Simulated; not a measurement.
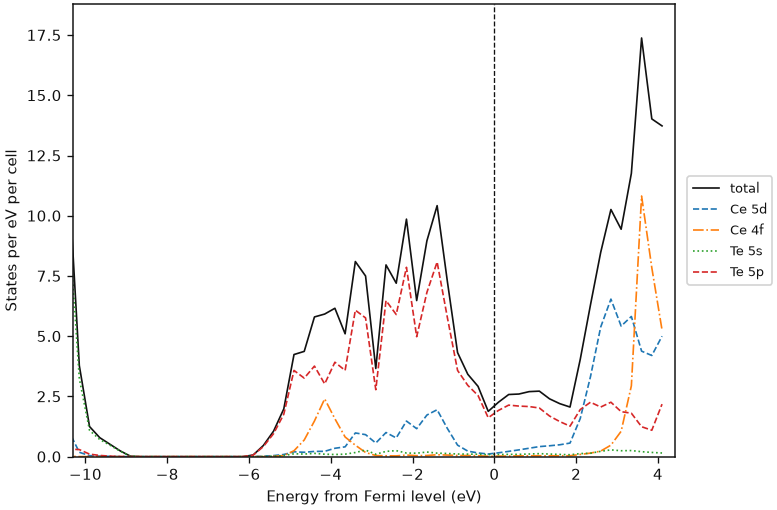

Density of states of CeTe3, space group Ama2 (No. 40), 8 atoms in the cell, a database entry, rescaled. Method: DFT with r2SCAN, PAW plane waves, Ueff = 6.71 eV on Ce f, spin-polarised, 4×4×4 k mesh, 500 eV cutoff, Fermi-Dirac smearing of 0.1 eV. Energies are counted from the Fermi level. The partial curves are projected on Löwdin-orthogonalised atomic shells.

It is a metal. The density of states at the Fermi level is about 2.1 per eV and cell (mean within 0.25 eV), or 0.26 per atom. By projected weight, the states within 0.3 eV of the Fermi level are Te 5p (90 %). The tallest peak in the window is at 3.6 eV; by projected weight it is Ce 4f (65 %) and Ce 5d (25 %).

The run may have settled in a state above the lowest, so this need not be the ground state.

The run behind this (8 atoms in its input) needed 12 min of wall time on 2 threads (processor not recorded). The program was a development build.
